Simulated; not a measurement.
PrTl₃

```
CELL_PARAMETERS angstrom
4.81453 0.00000 0.00000
0.00000 4.81453 0.00000
0.00000 0.00000 4.81453
ATOMIC_POSITIONS crystal
Tl 0.50000 0.50000 0.00000
Tl 0.50000 0.00000 0.50000
Tl 0.00000 0.50000 0.50000
Pr 0.00000 0.00000 0.00000
```

Space group Pm-3m; the SCF solution may not be the lowest one; no Hubbard U on the f states and no spin–orbit coupling; the program warned that an open shell was started evenly filled; spin-polarised.

Theory: Kohn-Sham DFT of a periodic cell, PBE, built-in PAW.

In a PAW calculation such maps are meaningful between the atoms, not at the nuclei.

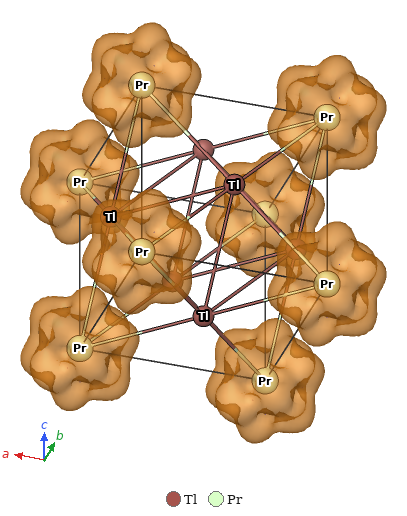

Figure 1. Isosurfaces of the magnetisation density (up minus down) at +0.015 (orange) and −0.015 e/Å³ (purple), seen at an oblique angle. Sticks mark near contacts.

Question: Where is the spin, and how is it ordered?

Answer: The spin density sits on Pr: +2.3 μB in one cell of 4 atoms: parallel moments, as they must be, since the calculation's own cell holds one magnetic site. The cell of the calculation (4 atoms) carries 2.4 μB of net spin moment.

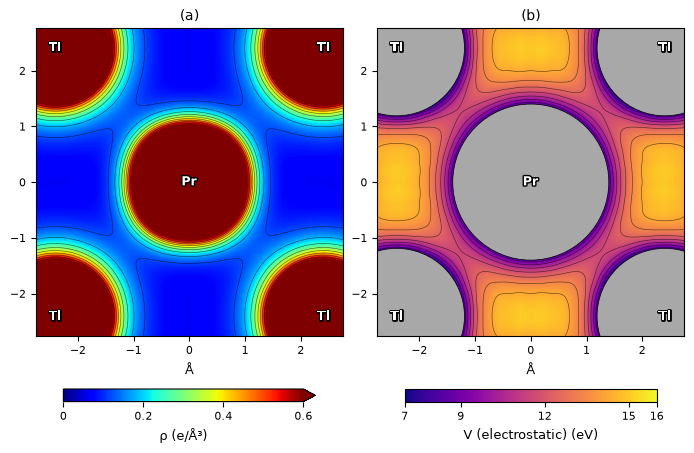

Figure 2. (a) valence pseudo-density; (b) electrostatic potential energy of an electron on the (010) plane of the conventional cell. Grey discs cover the atomic cores in the potential map.

Question: Read the bonding off the picture.

Answer: The section cuts through Tl and Pr sites. Pr–Tl (3.40 Å): the density is about 0.13 e/Å³ at the midpoint. Between the atoms the lowest density in this plane is 0.07 e/Å³. Outside the cores the potential energy rises away from the atoms and is highest about 2.2 Å from the nearest atoms; its zero is arbitrary.

The PBE single point behind this (4 atoms in its input) took 13 s of wall time on 2 threads of Intel Xeon Platinum 8375C (Ice Lake), with a peak memory of 0.49 GiB. Launch command: `dft run input.yaml --threads 2 --pin off --max-ram 5120MiB --backend cpu --events-out ev --progress --plain --runs-dir out`. The host was shared, so the time is rough. The program was a development build.
